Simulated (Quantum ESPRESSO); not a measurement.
# Collinear magnetic orders of NaFeAs with Quantum ESPRESSO, part 2 of 3

Aim: find out which collinear order of NaFeAs costs least.

Quantum ESPRESSO 7.5; PBE; plane waves with GBRV 1.5 PBE potentials, no spin-orbit coupling.

So far, absolute magnetization (μB): step 2 (run 1, typed as ferro ++) 5.33.

## Step 3: Start 2: antiferro q=(1/2,1/2,0) +−+−

This order needs a doubled cell of 12 atoms. The wavevector q is in fractions of the reciprocal vectors of the crystal's primitive cell, as the cells of these inputs are built from it; moments change sign between cells as cos(2π q·R).

pw.in

```
&CONTROL
  calculation = 'scf'
  prefix = 'pwscf'
  outdir = './tmp'
  pseudo_dir = './pseudo'
  disk_io = 'nowf'
  tprnfor = .true.
  tstress = .true.
/
&SYSTEM
  ibrav = 0
  celldm(1) = 8
  nat = 12
  ntyp = 4
  ecutwfc = 40
  ecutrho = 280
  nbnd = 76
  occupations = 'smearing'
  smearing = 'fd'
  degauss = 0.00734986
  nspin = 2
  starting_magnetization(1) = 0
  starting_magnetization(2) = 0.175
  starting_magnetization(3) = -0.175
  starting_magnetization(4) = 0
/
&ELECTRONS
  conv_thr = 2.4d-08
  electron_maxstep = 150
  mixing_beta = 0.3
/
ATOMIC_SPECIES
Na     22.9898 na_pbe_v1.5.uspp.F.UPF
Fe1    55.8450 fe_pbe_v1.5.uspp.F.UPF
Fe2    55.8450 fe_pbe_v1.5.uspp.F.UPF
As     74.9216 as_pbe_v1.uspp.F.UPF
CELL_PARAMETERS alat
   1.8315073098975    0.0000000000000    0.0000000000000
   0.9157536549487    0.9157536549487    0.0000000000000
   0.0000000000000    0.0000000000000    1.7296111017104
ATOMIC_POSITIONS crystal
Na      0.7500000000    0.5000000000    0.3571843000
Na      0.2500000000    0.5000000000    0.3571843000
Na      0.2500000000    0.0000000000    0.6428157000
Na      0.7500000000    0.0000000000    0.6428157000
Fe1     0.0000000000    0.0000000000    0.0000000000
Fe2     0.5000000000    0.0000000000    0.0000000000
Fe1     0.0000000000    0.5000000000    0.0000000000
Fe2     0.5000000000    0.5000000000    0.0000000000
As      0.2500000000    0.0000000000    0.2137191700
As      0.7500000000    0.0000000000    0.2137191700
As      0.7500000000    0.5000000000    0.7862808300
As      0.2500000000    0.5000000000    0.7862808300
K_POINTS automatic
5 10 6 0 0 0
```

Command:

```sh
OMP_NUM_THREADS=1 mpirun -n 4 pw.x -nk 4 -in pw.in > pw.out
```

What it wrote:

```text
[banner, memory and clock lines left out]
Program PWSCF v.7.5 starts

     Message from routine setup:
     using ibrav=0 with symmetry is DISCOURAGED, use correct ibrav instead

     bravais-lattice index     =            0
     lattice parameter (alat)  =       8.0000  a.u.
     unit-cell volume          =    1485.2711 (a.u.)^3
     number of atoms/cell      =           12
     number of atomic types    =            4
     number of electrons       =       120.00
     number of Kohn-Sham states=           76
     kinetic-energy cutoff     =      40.0000  Ry
     charge density cutoff     =     280.0000  Ry
     scf convergence threshold =      2.4E-08
     mixing beta               =       0.3000
     number of iterations used =            8  plain     mixing
     Exchange-correlation= SLA  PW   PBE  PBE
                           (   1   4   3   4   0   0   0)

     celldm(1)=   8.000000  celldm(2)=   0.000000  celldm(3)=   0.000000
     celldm(4)=   0.000000  celldm(5)=   0.000000  celldm(6)=   0.000000

     crystal axes: (cart. coord. in units of alat)
               a(1) = (   1.831507   0.000000   0.000000 )
               a(2) = (   0.915754   0.915754   0.000000 )
               a(3) = (   0.000000   0.000000   1.729611 )

     reciprocal axes: (cart. coord. in units 2 pi/alat)
               b(1) = (  0.545998 -0.545998  0.000000 )
               b(2) = (  0.000000  1.091997  0.000000 )
               b(3) = (  0.000000  0.000000  0.578165 )

     PseudoPot. # 1 for Na read from file:
     na_pbe_v1.5.uspp.F.UPF
     Pseudo is Ultrasoft, Zval =  9.0

     PseudoPot. # 2 for Fe read from file:
     fe_pbe_v1.5.uspp.F.UPF
     Pseudo is Ultrasoft + core correction, Zval = 16.0

     PseudoPot. # 3 for Fe read from file:
     fe_pbe_v1.5.uspp.F.UPF
     Pseudo is Ultrasoft + core correction, Zval = 16.0

     PseudoPot. # 4 for As read from file:
     as_pbe_v1.uspp.F.UPF
     Pseudo is Ultrasoft + core correction, Zval =  5.0

     atomic species   valence    mass     pseudopotential
     Na                9.00    22.98980     Na( 1.00)
     Fe1              16.00    55.84500     Fe( 1.00)
     Fe2              16.00    55.84500     Fe( 1.00)
     As                5.00    74.92160     As( 1.00)

     Starting magnetic structure
     atomic species   magnetization
     Na              0.000
     Fe1             0.175
     Fe2            -0.175
     As              0.000

      8 Sym. Ops., with inversion, found ( 4 have fractional translation)

   Cartesian axes

     site n.     atom                  positions (alat units)
         1        Na     tau(   1) = (   1.8315073   0.4578768   0.6177899  )
         2        Na     tau(   2) = (   0.9157537   0.4578768   0.6177899  )
         3        Na     tau(   3) = (   0.4578768   0.0000000   1.1118212  )
         4        Na     tau(   4) = (   1.3736305   0.0000000   1.1118212  )
         5        Fe1    tau(   5) = (   0.0000000   0.0000000   0.0000000  )
         6        Fe2    tau(   6) = (   0.9157537   0.0000000   0.0000000  )
         7        Fe1    tau(   7) = (   0.4578768   0.4578768   0.0000000  )
         8        Fe2    tau(   8) = (   1.3736305   0.4578768   0.0000000  )
         9        As     tau(   9) = (   0.4578768   0.0000000   0.3696510  )
        10        As     tau(  10) = (   1.3736305   0.0000000   0.3696510  )
        11        As     tau(  11) = (   1.8315073   0.4578768   1.3599601  )
        12        As     tau(  12) = (   0.9157537   0.4578768   1.3599601  )

     number of k points=    72  Fermi-Dirac smearing, width (Ry)=  0.0073
                       cart. coord. in units 2pi/alat
        k(    1) = (   0.0000000   0.0000000   0.0000000), wk =   0.0033333
        k(    2) = (   0.0000000   0.0000000   0.0963608), wk =   0.0066667
        k(    3) = (   0.0000000   0.0000000   0.1927216), wk =   0.0066667
        k(    4) = (   0.0000000   0.0000000  -0.2890823), wk =   0.0033333
        k(    5) = (   0.0000000   0.1091997   0.0000000), wk =   0.0133333
        [... 67 further k-points ...]

     Dense  grid:   117593 G-vectors     FFT dimensions: (  80,  60,  75)

     Smooth grid:    50831 G-vectors     FFT dimensions: (  60,  48,  60)

     Check: negative core charge=   -0.000017
     Generating pointlists ...
     new r_m :   0.2860 (alat units)  2.2884 (a.u.) for type    1
     new r_m :   0.2427 (alat units)  1.9419 (a.u.) for type    2
     new r_m :   0.2427 (alat units)  1.9419 (a.u.) for type    3
     new r_m :   0.2427 (alat units)  1.9419 (a.u.) for type    4

     Initial potential from superposition of free atoms

     starting charge     115.9738, renormalised to     120.0000
     Starting wfcs are   88 randomized atomic wfcs

     Self-consistent Calculation

     iteration #  1     ecut=    40.00 Ry     beta= 0.30
     Davidson diagonalization with overlap
     ethr =  1.00E-02,  avg # of iterations =  2.3

     total energy              =   -1540.22794967 Ry
     estimated scf accuracy    <      13.05339319 Ry

     total magnetization       =    -0.00 Bohr mag/cell
     absolute magnetization    =     6.05 Bohr mag/cell

     iteration #  2     ecut=    40.00 Ry     beta= 0.30
     Davidson diagonalization with overlap
     ethr =  1.00E-02,  avg # of iterations =  4.2

     total energy              =   -1538.90691096 Ry
     estimated scf accuracy    <      58.75327626 Ry

     total magnetization       =    -0.01 Bohr mag/cell
     absolute magnetization    =     5.76 Bohr mag/cell

     [... further iterations left out ...]

     iteration # 18     ecut=    40.00 Ry     beta= 0.30
     Davidson diagonalization with overlap
     ethr =  7.18E-11,  avg # of iterations =  2.0

     total energy              =   -1544.10135877 Ry
     estimated scf accuracy    <       0.00000002 Ry

     total magnetization       =    -0.00 Bohr mag/cell
     absolute magnetization    =    10.82 Bohr mag/cell

     iteration # 19     ecut=    40.00 Ry     beta= 0.30
     Davidson diagonalization with overlap
     ethr =  2.05E-11,  avg # of iterations =  2.2

     Magnetic moment per site  (integrated on atomic sphere of radius R)
     atom   1 (R=0.286)  charge=  8.2732  magn=  0.0000
     atom   2 (R=0.286)  charge=  8.2732  magn=  0.0000
     atom   3 (R=0.286)  charge=  8.2732  magn=  0.0000
     atom   4 (R=0.286)  charge=  8.2732  magn=  0.0000
     atom   5 (R=0.243)  charge= 14.3517  magn=  2.4334
     atom   6 (R=0.243)  charge= 14.3517  magn= -2.4334
     atom   7 (R=0.243)  charge= 14.3517  magn=  2.4334
     atom   8 (R=0.243)  charge= 14.3517  magn= -2.4334
     atom   9 (R=0.243)  charge=  2.8267  magn= -0.0000
     atom  10 (R=0.243)  charge=  2.8267  magn= -0.0000
     atom  11 (R=0.243)  charge=  2.8267  magn= -0.0000
     atom  12 (R=0.243)  charge=  2.8267  magn= -0.0000

     End of self-consistent calculation

     Number of k-points >= 100: set verbosity='high' to print the bands.

     the Fermi energy is     8.2508 ev

!    total energy              =   -1544.10135880 Ry
     estimated scf accuracy    <          5.9E-09 Ry
     smearing contrib. (-TS)   =      -0.01592391 Ry
     internal energy E=F+TS    =   -1544.08543488 Ry

     The total energy is F=E-TS. E is the sum of the following terms:
     one-electron contribution =   -1240.04286989 Ry
     hartree contribution      =     657.04522245 Ry
     xc contribution           =    -300.90201196 Ry
     ewald contribution        =    -660.18577548 Ry

     total magnetization       =     0.00 Bohr mag/cell
     absolute magnetization    =    10.82 Bohr mag/cell

     convergence has been achieved in  19 iterations

     Forces acting on atoms (cartesian axes, Ry/au):

     atom    1 type  1   force =     0.00000145   -0.00000145   -0.00314142
     atom    2 type  1   force =    -0.00000145    0.00000145   -0.00314142
     atom    3 type  1   force =    -0.00000145    0.00000145    0.00314142
     atom    4 type  1   force =     0.00000145   -0.00000145    0.00314142
     atom    5 type  2   force =     0.00000000    0.00000000    0.00000000
     atom    6 type  3   force =     0.00000000    0.00000000    0.00000000
     atom    7 type  2   force =     0.00000000    0.00000000    0.00000000
     atom    8 type  3   force =     0.00000000    0.00000000    0.00000000
     atom    9 type  4   force =     0.00000034   -0.00000034   -0.03153314
     atom   10 type  4   force =    -0.00000034    0.00000034   -0.03153314
     atom   11 type  4   force =    -0.00000034    0.00000034    0.03153314
     atom   12 type  4   force =     0.00000034   -0.00000034    0.03153314

     Total force =     0.063378     Total SCF correction =     0.000086

     Computing stress (Cartesian axis) and pressure

          total   stress  (Ry/bohr**3)                   (kbar)     P=       -8.80
   0.00003109  -0.00002671   0.00000000            4.57       -3.93        0.00
  -0.00002671   0.00003109   0.00000000           -3.93        4.57        0.00
   0.00000000   0.00000000  -0.00024170            0.00        0.00      -35.55
```

Elapsed: 15 min, on 4 MPI ranks of Arm Neoverse V2, shared host; peak memory 2.1 GiB; 60 min of CPU time.

Spin moment in the atom's sphere by atom:

```csv
atom,spin moment in the atom's sphere (μB)
Na1,0.00
Na2,0.00
Na3,0.00
Na4,0.00
Fe5,2.43
Fe6,-2.43
Fe7,2.43
Fe8,-2.43
As9,0.00
As10,0.00
As11,0.00
As12,0.00
```

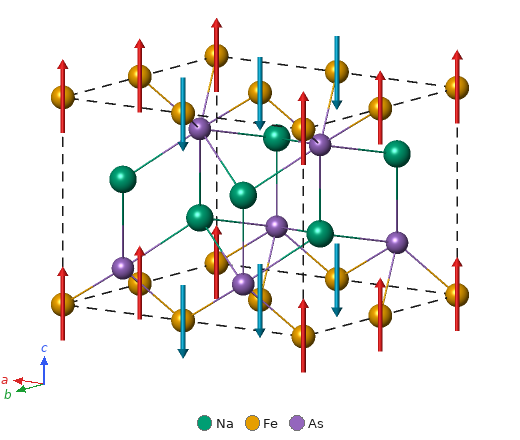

Spin moment in the atom's sphere as arrows, the longest 2.43 μB. Up and down stand for the sign. Arrows give size and sign along the axis of quantisation, drawn up and down the page. The two directions have two colours. Bonds to atoms that aren't drawn are left out. Some periodic images of atoms are drawn too.

Read from the output:

```
smearing term TS       : 0.2167 eV
pressure               : -0.8803 GPa
magnetization          : 0 μB
absolute magnetization : 10.82 μB
final state            : antiferromagnetic
```

## Step 4: Run 3 (antiferro +−)

pw.in

```
&CONTROL
  calculation = 'scf'
  prefix = 'pwscf'
  outdir = './tmp'
  pseudo_dir = './pseudo'
  disk_io = 'nowf'
  tprnfor = .true.
  tstress = .true.
/
&SYSTEM
  ibrav = 0
  celldm(1) = 8
  nat = 6
  ntyp = 4
  ecutwfc = 40
  ecutrho = 280
  nbnd = 40
  occupations = 'smearing'
  smearing = 'fd'
  degauss = 0.00734986
  nspin = 2
  starting_magnetization(1) = 0
  starting_magnetization(2) = 0.175
  starting_magnetization(3) = -0.175
  starting_magnetization(4) = 0
/
&ELECTRONS
  conv_thr = 1.2d-08
  electron_maxstep = 150
  mixing_beta = 0.3
/
ATOMIC_SPECIES
Na     22.9898 na_pbe_v1.5.uspp.F.UPF
Fe1    55.8450 fe_pbe_v1.5.uspp.F.UPF
Fe2    55.8450 fe_pbe_v1.5.uspp.F.UPF
As     74.9216 as_pbe_v1.uspp.F.UPF
CELL_PARAMETERS alat
   0.9157536549487    0.0000000000000    0.0000000000000
   0.0000000000000    0.9157536549487    0.0000000000000
   0.0000000000000    0.0000000000000    1.7296111017104
ATOMIC_POSITIONS crystal
Na      0.0000000000    0.5000000000    0.3571843000
Na      0.5000000000    0.0000000000    0.6428157000
Fe1     0.0000000000    0.0000000000    0.0000000000
Fe2     0.5000000000    0.5000000000    0.0000000000
As      0.5000000000    0.0000000000    0.2137191700
As      0.0000000000    0.5000000000    0.7862808300
K_POINTS automatic
10 10 6 0 0 0
```

What it wrote:

```text
     [... lines left out ...]
Program PWSCF v.7.5 starts
     [... lines left out ...]
     number of atoms/cell      =            6
     [... lines left out ...]
     number of electrons       =        60.00
     number of Kohn-Sham states=           40
     kinetic-energy cutoff     =      40.0000  Ry
     charge density cutoff     =     280.0000  Ry
     scf convergence threshold =      1.2E-08
     [... lines left out ...]
      8 Sym. Ops. (no inversion) found
     [... lines left out ...]
     number of k points=    84  Fermi-Dirac smearing, width (Ry)=  0.0073
     [... lines left out ...]
     iteration # 19     ecut=    40.00 Ry     beta= 0.30
     [... lines left out ...]
     Magnetic moment per site  (integrated on atomic sphere of radius R)
     atom   1 (R=0.286)  charge=  8.2735  magn= -0.0000
     atom   2 (R=0.286)  charge=  8.2735  magn= -0.0000
     atom   3 (R=0.243)  charge= 14.3586  magn=  2.3246
     atom   4 (R=0.243)  charge= 14.3586  magn= -2.3246
     atom   5 (R=0.243)  charge=  2.8236  magn= -0.0000
     atom   6 (R=0.243)  charge=  2.8236  magn= -0.0000
     [... lines left out ...]
     the Fermi energy is     8.3593 ev
!    total energy              =    -772.04400893 Ry
     estimated scf accuracy    <          3.2E-09 Ry
     smearing contrib. (-TS)   =      -0.01077923 Ry
     [... lines left out ...]
     total magnetization       =     0.00 Bohr mag/cell
     absolute magnetization    =     5.16 Bohr mag/cell
     convergence has been achieved in  19 iterations
     [... lines left out ...]
     Total force =     0.055407     Total SCF correction =     0.000096
     [... lines left out ...]
          total   stress  (Ry/bohr**3)                   (kbar)     P=      -11.87
     [... lines left out ...]
```

It took 2.8 min on 4 MPI ranks; peak memory 0.85 GiB.

Spin moment in the atom's sphere by atom:

```csv
atom,spin moment in the atom's sphere (μB)
Na1,0.00
Na2,0.00
Fe3,2.32
Fe4,-2.32
As5,0.00
As6,0.00
```

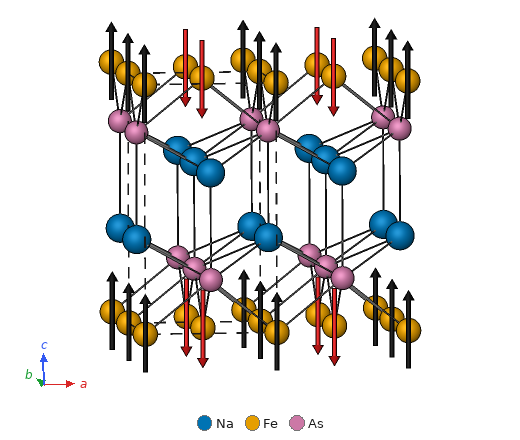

Spin moment in the atom's sphere as arrows, the longest 2.32 μB. Up and down stand for the sign. Arrows give size and sign along the axis of quantisation, drawn up and down the page. The two directions have two colours. 2×2×1 cells are drawn. Some periodic images of atoms are drawn too.

This step gave:

```
smearing term TS       : 0.1467 eV
pressure               : -1.187 GPa
magnetization          : 0 μB
absolute magnetization : 5.156 μB
final state            : antiferromagnetic
```

(Part 2 of 3 ends here.)

[Logs and program files are shortened in this print: banners, set-up blocks, solver, clock and traceback lines can be left out without a mark of their own.]

[Logs are printed without paths, hosts, clocks, repeated set-up lines and the standing remarks that a program may print on its own settings, such as how far it seeks lower states.]

[Hosts, paths, dates, database ids (printed as entryN), source tags and the programs' standing remarks are cut or masked in the printed files.]

[Where a cell is said to come from a database of computed structures, the database is the Materials Project.]
